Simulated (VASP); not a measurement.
# LaNi2As2: structure and properties in VASP, part 6 of 15

What structure and properties does PBEsol + U give LaNi2As2, and how near are they to the measured ones? The start is a computed cell from the Materials Project.

VASP 6.6.1, plane waves and PAW; the level of theory is named at each step.

Still holding for the runs below: A U on the itinerant d states of such a compound is hard to justify; it moves the bands at the Fermi level.

So far. Step 6 (Magnetic order: antiferromagnetic, q = (1/2, 0, 0)): The energy lies -0.2 meV an atom from the first pattern, a difference of sampling, since both runs hold the same state. The moments fall under 0.1 μB, and the mesh shows no gap. Step 7 (The orders side by side): All patterns lost their moments. Runs that ended non-magnetic differ by up to 0.5 meV an atom among themselves, which is the error from the unlike meshes of the cells. The session goes on with moments started at or near zero.

## Step 8: Full relaxation (PBEsol + U)

This step: PBEsol, DFT+U (Ni d 4 eV), zero-moment start; plane waves and PAW (La, Ni, As) (VASP 6.6.1).

System of this step: LaNi2As2. The structure is tetragonal, space group I4/mmm (No. 139). Conventional cell: a = 4.111 Å, b = 4.111 Å, c = 10.036 Å, α = 90.00°, β = 90.00°, γ = 90.00°. Nearest to La lie 10 As at 3.22 to 3.63 Å and 8 Ni at 3.24 Å. Ni has 4 As at 2.34 Å and 4 Ni at 2.91 Å and 4 La at 3.24 Å nearest. Nearest to As lie 4 Ni at 2.34 Å and 5 As at 2.77 to 3.67 Å and 5 La at 3.22 to 3.63 Å. Farther neighbours are not listed.

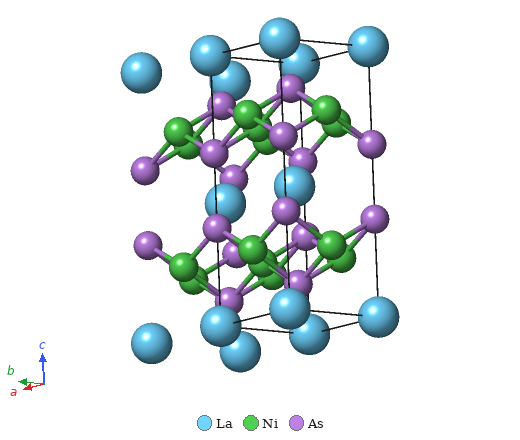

The cell of this step (lanthanum blue, nickel green, arsenic purple). 2×1×1 conventional cells are drawn. Some periodic images of atoms are drawn too.

The start need not lie at this functional's minimum. ISIF = 3 frees volume, shape and positions, and EDIFFG sets the threshold on forces and stress at which the search stops.

Contents of INCAR:

```
SYSTEM = LaNi2As2
PREC = Accurate
ENCUT = 400
EDIFF = 1E-06
NELM = 150
ISMEAR = 1
SIGMA = 0.2
LREAL = .FALSE.
ALGO = Normal
GGA = PS
NBANDS = 29
ISPIN = 2
MAGMOM = 0 -0 -0 0 0
LDAU = .TRUE.
LDAUTYPE = 2
LDAUL = -1 2 -1
LDAUU = 0 4 0
LDAUJ = 0 0 0
LDAUPRINT = 1
LASPH = .TRUE.
LMAXMIX = 6
AMIX = 0.2
BMIX = 1E-04
AMIX_MAG = 0.8
BMIX_MAG = 1E-04
LORBIT = 11
LWAVE = .FALSE.
LCHARG = .FALSE.
KPAR = 8
IBRION = 2
NSW = 60
ISIF = 3
EDIFFG = -0.01
```

Contents of POSCAR:

```
LaNi2As2
1.0
   -2.0553376152      2.0553376152      5.0182108307
    2.0553376152     -2.0553376152      5.0182108307
    2.0553376152      2.0553376152     -5.0182108307
La Ni As
1 2 2
Direct
    0.0000000000      0.0000000000      0.0000000000
    0.2500000000      0.7500000000      0.5000000000
    0.7500000000      0.2500000000      0.5000000000
    0.6381608600      0.6381608600      0.0000000000
    0.3618391400      0.3618391400      0.0000000000
```

Contents of KPOINTS:

```
Automatic mesh
0
Gamma
8 8 8
0 0 0
```

Potentials, in the order of the species: La, Ni and As (PBE family, release 64).

Launch:

```
> mpirun -np 8 vasp_std
```

The program printed:

```text
[... set-up lines as in an earlier step ...]
 entering main loop
       N       E                     dE             d eps       ncg     rms          rms(c)
DAV:   1     0.286699088696E+03    0.28670E+03   -0.13546E+04  7012   0.159E+03
DAV:   2     0.134119321213E+02   -0.27329E+03   -0.25510E+03  7352   0.294E+02
DAV:   3    -0.257478817280E+02   -0.39160E+02   -0.36751E+02  8541   0.132E+02
DAV:   4    -0.286734698832E+02   -0.29256E+01   -0.28662E+01 11988   0.365E+01
DAV:   5    -0.287869620316E+02   -0.11349E+00   -0.11330E+00 10510   0.647E+00    0.138E+01
DAV:   6    -0.282978053065E+02    0.48916E+00   -0.18354E+01 11368   0.490E+01    0.898E+00
DAV:   7    -0.275850477633E+02    0.71276E+00   -0.36210E+00 10150   0.259E+01    0.579E+00
DAV:   8    -0.277490395674E+02   -0.16399E+00   -0.28215E+00 12225   0.123E+01    0.422E+00
DAV:   9    -0.275491685756E+02    0.19987E+00   -0.82526E-01 11419   0.109E+01    0.126E+00
DAV:  10    -0.275343930641E+02    0.14776E-01   -0.10126E-01 11353   0.189E+00    0.673E-01
DAV:  11    -0.275339529076E+02    0.44016E-03   -0.18885E-02 11372   0.869E-01    0.279E-01
DAV:  12    -0.275339600816E+02   -0.71740E-05   -0.41998E-03 13254   0.500E-01    0.168E-01
DAV:  13    -0.275345083779E+02   -0.54830E-03   -0.16190E-03 11770   0.272E-01    0.100E-01
DAV:  14    -0.275344544441E+02    0.53934E-04   -0.58097E-04 12984   0.229E-01    0.422E-02
DAV:  15    -0.275345056785E+02   -0.51234E-04   -0.37065E-04 10952   0.115E-01    0.285E-02
DAV:  16    -0.275345116120E+02   -0.59336E-05   -0.49823E-05 13211   0.573E-02    0.217E-02
DAV:  17    -0.275345170191E+02   -0.54070E-05   -0.35602E-05 10624   0.322E-02    0.244E-02
DAV:  18    -0.275345079239E+02    0.90952E-05   -0.38327E-05 12768   0.647E-02    0.610E-03
DAV:  19    -0.275345084706E+02   -0.54674E-06   -0.34147E-06 10033   0.106E-02
   1 F= -.27534508E+02 E0= -.27535385E+02  d E =-.275345E+02  mag=    -0.0000
 curvature:   0.00 expect dE= 0.000E+00 dE for cont linesearch  0.000E+00
 trial: gam= 0.00000 g(F)=  0.342E-05 g(S)=  0.146E+00 ort = 0.000E+00 (trialstep = 0.100E+01)
 search vector abs. value=  0.146E+00
 bond charge predicted
       N       E                     dE             d eps       ncg     rms          rms(c)
DAV:   1    -0.300404942881E+02   -0.25060E+01   -0.37238E+01  9096   0.689E+01    0.150E+01
DAV:   2    -0.286951446673E+02    0.13453E+01   -0.24680E+01 11522   0.666E+01    0.650E+00
DAV:   3    -0.277536807998E+02    0.94146E+00   -0.39121E+00  9956   0.307E+01    0.290E+00
DAV:   4    -0.276685126653E+02    0.85168E-01   -0.22880E+00 12236   0.116E+01    0.323E+00
DAV:   5    -0.275480147324E+02    0.12050E+00   -0.68676E-01 11724   0.107E+01    0.744E-01
DAV:   6    -0.275438251374E+02    0.41896E-02   -0.50589E-02 10846   0.138E+00    0.494E-01
DAV:   7    -0.275420242196E+02    0.18009E-02   -0.61645E-03 12793   0.568E-01    0.329E-01
DAV:   8    -0.275420058757E+02    0.18344E-04   -0.44656E-03 12430   0.795E-01    0.976E-02
DAV:   9    -0.275418905509E+02    0.11532E-03   -0.16698E-03 11486   0.419E-01    0.493E-02
DAV:  10    -0.275419008377E+02   -0.10287E-04   -0.14144E-04 11408   0.828E-02    0.607E-02
DAV:  11    -0.275419114463E+02   -0.10609E-04   -0.78117E-05 12869   0.825E-02    0.403E-02
DAV:  12    -0.275419348567E+02   -0.23410E-04   -0.87184E-05 11362   0.630E-02    0.211E-02
DAV:  13    -0.275419361037E+02   -0.12470E-05   -0.10049E-05 11365   0.204E-02    0.191E-02
DAV:  14    -0.275419362950E+02   -0.19132E-06   -0.71371E-06  9756   0.196E-02
   2 F= -.27541936E+02 E0= -.27542780E+02  d E =-.742782E-02  mag=    -0.0000
[...]
3 F= -.27574078E+02 E0= -.27574980E+02  d E =-.395695E-01  mag=     0.0000
[...]
4 F= -.27574083E+02 E0= -.27574983E+02  d E =-.395741E-01  mag=    -0.0000
[...]
5 F= -.27580340E+02 E0= -.27581288E+02  d E =-.625786E-02  mag=     0.0000
[...]
6 F= -.27582413E+02 E0= -.27583441E+02  d E =-.832998E-02  mag=     0.0000
[...]
7 F= -.27582481E+02 E0= -.27583491E+02  d E =-.839884E-02  mag=    -0.0000
[...]
8 F= -.27582265E+02 E0= -.27583296E+02  d E =0.216589E-03  mag=    -0.0000
 trial-energy change:    0.000217  1 .order    0.000129   -0.000472    0.000731
 step:   0.3256(harm=  0.4246)  dis= 0.00005  next Energy=   -27.582550 (dE=-0.687E-04)
 bond charge predicted
       N       E                     dE             d eps       ncg     rms          rms(c)
DAV:   1    -0.275864401951E+02   -0.41756E-02   -0.60928E-02  9120   0.285E+00    0.553E-01
DAV:   2    -0.275839375030E+02    0.25027E-02   -0.31296E-02 10490   0.256E+00    0.213E-01
DAV:   3    -0.275829187049E+02    0.10188E-02   -0.46347E-03 11150   0.976E-01    0.130E-01
DAV:   4    -0.275825970661E+02    0.32164E-03   -0.21291E-03 10996   0.359E-01    0.575E-02
DAV:   5    -0.275825411931E+02    0.55873E-04   -0.55291E-04 12145   0.274E-01    0.293E-02
DAV:   6    -0.275825230491E+02    0.18144E-04   -0.98091E-05 11902   0.123E-01    0.201E-02
DAV:   7    -0.275825226756E+02    0.37357E-06   -0.14254E-05 12116   0.360E-02    0.112E-02
DAV:   8    -0.275825221558E+02    0.51979E-06   -0.10839E-05 10725   0.313E-02    0.285E-03
DAV:   9    -0.275825222192E+02   -0.63425E-07   -0.36093E-06  9406   0.112E-02
   9 F= -.27582522E+02 E0= -.27583539E+02  d E =-.407599E-04  mag=     0.0000
 curvature:  -0.21 expect dE=-0.246E-05 dE for cont linesearch -0.117E-08
 trial: gam= 0.02863 g(F)=  0.442E-05 g(S)=  0.742E-05 ort =-0.157E-05 (trialstep = 0.930E+00)
 search vector abs. value=  0.121E-04
 reached required accuracy - stopping structural energy minimisation
```

It took 8.7 min on 8 MPI ranks of Intel Xeon Platinum 8259CL at 2.50GHz (Skylake/Cascade Lake), shared host; peak memory 3.5 GiB.

From OUTCAR (step 8):

```text
   NELECT =      41.0000    total number of electrons

atom =   2  type =  2  l = 2

 onsite density matrix

spin component  1

  0.9233  0.0000  0.0000 -0.0000 -0.0000
  0.0000  0.8640 -0.0000 -0.0000 -0.0000
  0.0000 -0.0000  0.8786  0.0000  0.0000
 -0.0000 -0.0000  0.0000  0.8640 -0.0000
 -0.0000 -0.0000  0.0000 -0.0000  0.8480

spin component  2

 occupancies and eigenvectors

  o =  0.8480  v =  0.0000  0.0000  0.0000  0.0000  0.0000  0.0000 -0.0000 -0.0000 -0.0000  1.0000      0.0000  0.0000  0.0000  0.0000  0.0000  0.0000  0.0000  0.0000  0.0000  0.0000
  o =  0.8480  v =  0.0000 -0.0000  0.0000  0.0000 -1.0000  0.0000  0.0000  0.0000  0.0000  0.0000      0.0000  0.0000  0.0000  0.0000  0.0000  0.0000  0.0000  0.0000  0.0000  0.0000
  o =  0.8640  v =  0.0000  0.0000  0.0000  0.0000  0.0000  0.0000  0.3788  0.0000  0.9255  0.0000      0.0000  0.0000  0.0000  0.0000  0.0000  0.0000  0.0000  0.0000  0.0000  0.0000
  o =  0.8640  v =  0.0000  0.0000  0.0000  0.0000  0.0000  0.0000 -0.9255 -0.0000  0.3788 -0.0000      0.0000  0.0000  0.0000  0.0000  0.0000  0.0000  0.0000  0.0000  0.0000  0.0000
  o =  0.8640  v =  0.0000  0.1569  0.0000  0.9876  0.0000  0.0000  0.0000  0.0000  0.0000  0.0000      0.0000  0.0000  0.0000  0.0000  0.0000  0.0000  0.0000  0.0000  0.0000  0.0000
  o =  0.8640  v =  0.0000 -0.9876  0.0000  0.1569  0.0000  0.0000  0.0000  0.0000  0.0000  0.0000      0.0000  0.0000  0.0000  0.0000  0.0000  0.0000  0.0000  0.0000  0.0000  0.0000
  o =  0.8786  v =  0.0000  0.0000  1.0000 -0.0000  0.0000  0.0000  0.0000  0.0000  0.0000  0.0000      0.0000  0.0000  0.0000  0.0000  0.0000  0.0000  0.0000  0.0000  0.0000  0.0000
  o =  0.8786  v =  0.0000  0.0000  0.0000  0.0000  0.0000  0.0000 -0.0000  1.0000 -0.0000  0.0000      0.0000  0.0000  0.0000  0.0000  0.0000  0.0000  0.0000  0.0000  0.0000  0.0000
  o =  0.9233  v =  0.0000  0.0000  0.0000  0.0000  0.0000  1.0000  0.0000  0.0000  0.0000  0.0000      0.0000  0.0000  0.0000  0.0000  0.0000  0.0000  0.0000  0.0000  0.0000  0.0000
  o =  0.9233  v =  1.0000  0.0000  0.0000  0.0000  0.0000  0.0000  0.0000  0.0000  0.0000  0.0000      0.0000  0.0000  0.0000  0.0000  0.0000  0.0000  0.0000  0.0000  0.0000  0.0000

atom =   3  type =  2  l = 2

 onsite density matrix

spin component  1

  0.9233  0.0000  0.0000  0.0000 -0.0000
  0.0000  0.8640 -0.0000 -0.0000  0.0000
  0.0000 -0.0000  0.8786  0.0000 -0.0000
  0.0000 -0.0000  0.0000  0.8640 -0.0000
 -0.0000  0.0000 -0.0000 -0.0000  0.8480

spin component  2

 occupancies and eigenvectors

  o =  0.8480  v =  0.0000  0.0000  0.0000  0.0000  0.0000  0.0000 -0.0000 -0.0000 -0.0000 -1.0000      0.0000  0.0000  0.0000  0.0000  0.0000  0.0000  0.0000  0.0000  0.0000  0.0000
  o =  0.8480  v =  0.0000  0.0000 -0.0000  0.0000 -1.0000  0.0000  0.0000  0.0000  0.0000  0.0000      0.0000  0.0000  0.0000  0.0000  0.0000  0.0000  0.0000  0.0000  0.0000  0.0000
  o =  0.8640  v =  0.0000  0.0000  0.0000  0.0000  0.0000  0.0000 -0.0889  0.0000 -0.9960  0.0000      0.0000  0.0000  0.0000  0.0000  0.0000  0.0000  0.0000  0.0000  0.0000  0.0000
  o =  0.8640  v =  0.0000  0.0000  0.0000  0.0000  0.0000  0.0000  0.9960 -0.0000 -0.0889 -0.0000      0.0000  0.0000  0.0000  0.0000  0.0000  0.0000  0.0000  0.0000  0.0000  0.0000
  o =  0.8640  v =  0.0000  0.9975  0.0000 -0.0704 -0.0000  0.0000  0.0000  0.0000  0.0000  0.0000      0.0000  0.0000  0.0000  0.0000  0.0000  0.0000  0.0000  0.0000  0.0000  0.0000
  o =  0.8640  v =  0.0000 -0.0704 -0.0000 -0.9975 -0.0000  0.0000  0.0000  0.0000  0.0000  0.0000      0.0000  0.0000  0.0000  0.0000  0.0000  0.0000  0.0000  0.0000  0.0000  0.0000
  o =  0.8786  v =  0.0000 -0.0000  1.0000 -0.0000 -0.0000  0.0000  0.0000  0.0000  0.0000  0.0000      0.0000  0.0000  0.0000  0.0000  0.0000  0.0000  0.0000  0.0000  0.0000  0.0000
  o =  0.8786  v =  0.0000  0.0000  0.0000  0.0000  0.0000  0.0000  0.0000  1.0000  0.0000 -0.0000      0.0000  0.0000  0.0000  0.0000  0.0000  0.0000  0.0000  0.0000  0.0000  0.0000
  o =  0.9233  v =  0.0000  0.0000  0.0000  0.0000  0.0000  1.0000  0.0000  0.0000  0.0000  0.0000      0.0000  0.0000  0.0000  0.0000  0.0000  0.0000  0.0000  0.0000  0.0000  0.0000
  o =  0.9233  v =  1.0000  0.0000  0.0000  0.0000  0.0000  0.0000  0.0000  0.0000  0.0000  0.0000      0.0000  0.0000  0.0000  0.0000  0.0000  0.0000  0.0000  0.0000  0.0000  0.0000

 E-fermi :   9.2205

 spin component 1
 k-point     1 :       0.0000    0.0000    0.0000
  band No.  band energies     occupation
    ...
     16       7.3498      1.00000
     17       7.3498      1.00000
     18       7.4155      1.00000
     19       7.7657      1.00000
     20       8.3496      1.00000
     21       9.7227     -0.00110
     22       9.7227     -0.00110
     23      11.0205     -0.00000
     24      11.7741     -0.00000
     25      11.8834     -0.00000
    ...

 k-point     2 :       0.1250    0.0000    0.0000
  band No.  band energies     occupation
    ...
     16       7.2467      1.00000
     17       7.3290      1.00000
     18       7.3376      1.00000
     19       7.9520      1.00000
     20       8.3200      1.00000
     21       9.4881     -0.03377
     22       9.8022     -0.00015
     23      11.2463     -0.00000
     24      11.7716     -0.00000
     25      11.8840     -0.00000
    ...

  Total        0.0076717      0.0076717     -0.0255236      0.0000000      0.0000000      0.0000000
  in kB        0.1505782      0.1505782     -0.5009737      0.0000000      0.0000000      0.0000000
  external PRESSURE =      -0.0666057 kB  Pullay stress =       0.0000000 kB

 POSITION                                       TOTAL-FORCE (eV/Angst)
 -----------------------------------------------------------------------------------
      0.00000      0.00000     -0.00000        -0.000000     -0.000000     -0.000000
      2.04251      0.00000      2.44579        -0.000000     -0.000000     -0.000000
      0.00000      2.04251      2.44579        -0.000000     -0.000000     -0.000000
      0.00000      0.00000      6.22598         0.000000      0.000000      0.006767
      0.00000      0.00000      3.55720        -0.000000     -0.000000     -0.006767
 -----------------------------------------------------------------------------------
    total drift:                                0.000000     -0.000000     -0.000000

  FREE ENERGIE OF THE ION-ELECTRON SYSTEM (eV)
  ---------------------------------------------------
  free  energy   TOTEN  =       -27.5825222192 eV

  energy  without entropy=      -27.5855727334  energy(sigma->0) =      -27.58353906

 reached required accuracy - stopping structural energy minimisation

 magnetization (x)
# of ion       s       p       d       f       tot
--------------------------------------------------
    1        0.000   0.000   0.000   0.000   0.000
    2        0.000  -0.000  -0.000   0.000  -0.000
    3        0.000  -0.000  -0.000   0.000  -0.000
    4       -0.000  -0.000  -0.000   0.000  -0.000
    5       -0.000  -0.000  -0.000   0.000  -0.000
--------------------------------------------------
tot          0.000  -0.000   0.000   0.000   0.000

[... 7 parts as in an earlier step ...]

[... 11 further parts left out ...]
```

This run allows spin, but its moments start at zero, where symmetry between the spins tends to hold them, although Ni can carry a moment. Its electron count is odd, so without a moment it is a metal by construction. The run keeps the 16 symmetry operations of its start, so it cannot find a distortion of lower symmetry.

Step by step:

```tsv
step	energy less that of the first step (eV)	largest force (eV/Å)	pressure (GPa)	volume (Å³)
1	0.0000	0.0059	-4.20	84.80
2	-0.0074	0.3849	4.33	79.45
3	-0.0396	0.1978	0.06	81.94
4	-0.0396	0.2017	0.15	81.88
5	-0.0458	0.1037	0.04	81.71
6	-0.0479	0.0230	0.20	81.50
7	-0.0480	0.0005	0.24	81.53
8	-0.0478	0.0197	-0.38	81.84
9	-0.0480	0.0068	-0.01	81.63
```

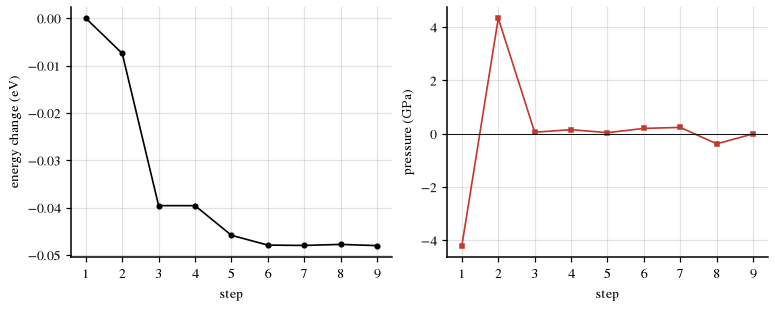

Energy and pressure along the relaxation.

```tsv
conventional cell, symmetrised	before	after	change
a (Å)	4.111	4.085	-0.6 %
b (Å)	4.111	4.085	-0.6 %
c (Å)	10.036	9.783	-2.5 %
volume (Å³/atom)	16.96	16.33	-3.7 %
```

The atoms that moved most (Å, as changes of fractional coordinates times the final cell):

```tsv
atom	dx	dy	dz	length
As4	0.000	0.000	-0.017	0.017
As5	0.000	0.000	0.017	0.017
```

The relaxed structure:

```cif
data_structure
_symmetry_space_group_name_H-M 'P 1'
_symmetry_Int_Tables_number 1
_cell_length_a 5.6808
_cell_length_b 5.6808
_cell_length_c 5.6808
_cell_angle_alpha 137.855
_cell_angle_beta 137.855
_cell_angle_gamma 61.125
_cell_volume 81.63
loop_
_atom_site_label
_atom_site_type_symbol
_atom_site_fract_x
_atom_site_fract_y
_atom_site_fract_z
_atom_site_occupancy
La1 La 0.00000 0.00000 0.00000 1
Ni2 Ni 0.25000 0.75000 0.50000 1
Ni3 Ni 0.75000 0.25000 0.50000 1
As4 As 0.63640 0.63640 0.00000 1
As5 As 0.36360 0.36360 0.00000 1
```

This step gave:

```
electrons                       : 41
bands                           : 29
irreducible k-points            : 59
symmetry operations             : 16
free energy (TOTEN)             : -27.58 eV
energy at zero smearing         : -27.58 eV
Fermi energy                    : 9.220 eV
pressure                        : -0.006661 GPa
SCF cycles over all ionic steps : 95
```

It ends with a largest force of 0.007 eV/Å and a pressure of -0.01 GPa.

(Part 6 of 15 ends here.)

[Lines on the potential files, build, host, timing and source positions are cut from VASP's logs without a mark.]

[Logs are printed without paths, hosts, clocks, repeated set-up lines and the standing remarks that a program may print on its own settings, such as how far it seeks lower states.]

[Hosts, paths, dates, database ids (printed as entryN), source tags and the programs' standing remarks are cut or masked in the printed files.]

[A measured line is paired with the nearest computed mode of its activity, which favours agreement.]

[In band tables of VASP the shares of atoms and orbitals are scaled to a sum of 1 inside the atoms' spheres.]
